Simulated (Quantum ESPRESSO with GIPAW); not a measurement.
# ¹⁹F MAS NMR of K₂YF₅ from first principles

K₂YF₅, orthorhombic, space group Pnma (No. 62). Shieldings were computed by the GIPAW method with PBEsol in Quantum ESPRESSO, with the atoms as given. A straight line, fitted to 14 measured shifts of other solids with a scatter of 7.1 ppm, turns shielding into shift; the zero is CFCl₃. The spectrum is drawn from the tensors for spinning at 30 kHz in 11.7 T, with lines 2.0 ppm wide; couplings between nuclei are left out.

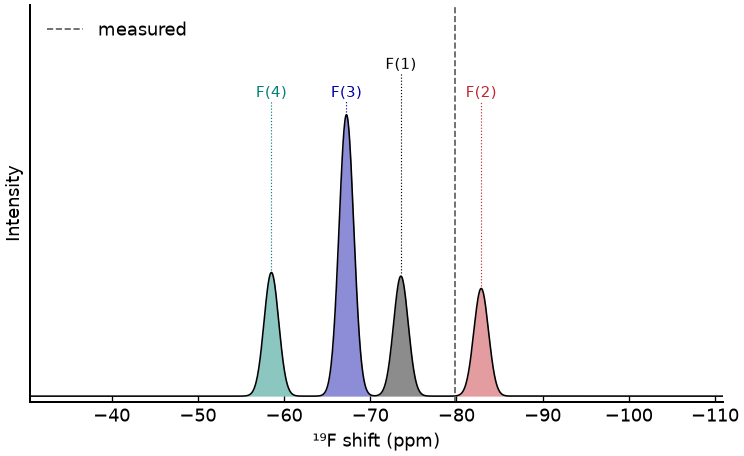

| site | neighbours | atoms in the computed cell | shift (ppm) |
| --- | --- | --- | --- |
| F(4) | one Y and four K at 2.25 to 2.72 Å | 4 | −58.5 |
| F(3) | two Y and three K at 2.28 to 3.33 Å | 8 | −67.2 |
| F(1) | one Y and four K at 2.26 to 2.75 Å | 4 | −73.6 |
| F(2) | one Y and four K at 2.25 to 2.84 Å | 4 | −82.9 |

The areas stand as 1 : 2 : 1 : 1, as the numbers of atoms on the sites do. F(2) is the most shielded site and therefore stands farthest to the right. Spinning sidebands, none over 9 % of the strongest line, lie outside the window. Measured shift (dashed): −79.8 ppm for F(3), in “Insight into the factors influencing NMR parameters in crystalline materials from the KF-YF3 binary system” (Dabachi et al., Dalton Trans., 2018). The calculation misses it by 12.6 ppm. The atoms weren't relaxed for this run, and shifts follow bond lengths closely.

Measured cost of this study's runs, whether or not they are used above (PBEsol, K2YF5, 32 atoms, k-mesh 2×2×2, cutoff 55 Ry), all on 4 MPI ranks of Arm Neoverse V1, shared host:

| program | run | wall time |
| --- | --- | --- |
| Quantum ESPRESSO's pw.x | SCF | 2.5 min |
| Quantum ESPRESSO's gipaw.x | NMR shieldings | 16 min |

Each time is that of one step. Some steps read the files of earlier runs, which need not all be listed here.

[This study's Quantum ESPRESSO runs used a patched development version (8.0dev).]
